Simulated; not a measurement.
## Run report: Sn2O3, single-point calculation (part 1 of 3)

System: Sn2O3 (slab, 5 atoms in the cell).
Method: DFT PBE+D3(BJ), scalar-relativistic, plane waves, PAW, PAW set soft_1, spin-polarised.

The structure derives from a Materials Project entry. Figures and captions count atoms from 1; the log counts them from 0 in places.

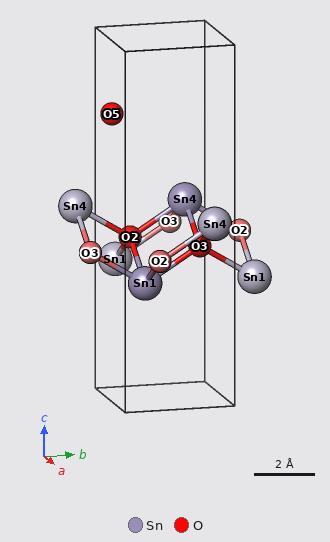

Fig. 1: The structure as given in the input (ball-and-stick view of the cell of the calculation, with the vacuum cut short, seen slightly off an axis; neighbours outside the cell are drawn fainter; atoms are numbered from 1 in the order of the input). An atom can appear more than once, as a periodic image.

### Input
```yaml
crystal:
  lattice:
    - [3.8201629938, 0.0, 0.0]
    - [0.0, 3.8201629938, 0.0]
    - [0.0, 0.0, 19.3630415395]
  atoms:
    - { symbol: Sn, position: [0.75, 0.25, 0.2065791158] }
    - { symbol: O, position: [0.25, 0.25, 0.2675984948] }
    - { symbol: O, position: [0.75, 0.75, 0.2675984948] }
    - { symbol: Sn, position: [0.25, 0.75, 0.3286178737] }
    - { symbol: O, position: [0.25, 1.0833333333, 0.4892331362], spin: 2.0 }
basis:
  ecutwfc: 420
kpoints:
  mp_grid: { grid: [7, 7, 1] }
hamiltonian:
  xc: pbe
  pseudopotentials: { kind: paw, paw: { folder: soft_1 } }
  dispersion: d3bj
scf:
  occupations: { method: gaussian, width: 0.05 }
output:
  forces: true
  eigenvalues: true
  populations: true
magnetization:
  spin_polarized: true
efield:
  axis: 3
  dipole_correction: true
  ramp_width: 0.04
```

Run as:
```bash
dft run input.yaml --threads 1 --pin off --max-ram 3072MiB --backend cpu --events-out ev --progress --plain --runs-dir out
```

### The program's output
```
Engine: dft, aarch64-unknown-linux-gnu
Pseudopotentials: kind: paw
Pseudopotential: Sn, paw, valence charge 14, recommended cutoff 420 eV (normal), [file]
Pseudopotential: O, paw, valence charge 6, recommended cutoff 420 eV (normal), [file]
Functional definition: PBE
  parameter kappa = 0.804
  parameter beta = 0.06672455060314922
  exchange = pbe_x(kappa = kappa, mu = beta*pi^2/3)
  correlation = pbe_c(beta = beta)
Crystal: 5 atoms, lattice volume = 282.577 Å³
Basis set: ecut = 420 eV, 5545 PW (Γ), exchange–correlation on 54×54×270 points (8 copies of the dense FFT grid, shifted against one another)
Bands: 29, of which v1, the nominal top of the filled ones, is band 23 counted from 1 (22 counted from 0)
Symmetry: 2 space group operations
k-points: 16 of 49 (time reversal used)
Non-local potential: Sn, projectors of the file, l = 0: 2, l = 1: 2, l = 2: 2, l = 3: 1
Non-local potential: O, projectors of the file, l = 0: 2, l = 1: 2, l = 2: 1
PAW form: soft (Blöchl's): semilocal exchange-correlation on the pseudo side does not see the compensation charge
PAW one-centre angular grid: Sn, 590 points (default); XC on 64 Gauss nodes
PAW one-centre angular grid: O, 110 points (default); XC on 64 Gauss nodes
Starting moments: Σ|m| = 2 μB on 1 of 5 sites
Initial wavefunctions: pseudopotential atomic-orbital guess
Functional: x = pbe(κ = 0.804, μ = 0.2195149727645171), c = pbe(β = 0.06672455060314922)
```

Run time: the PBE+D3(BJ) single point behind this (5 atoms in its input) needed 98 s on one thread of Arm Neoverse V1, with a peak memory of 0.52 GiB. The host was shared, and the program was a development build.
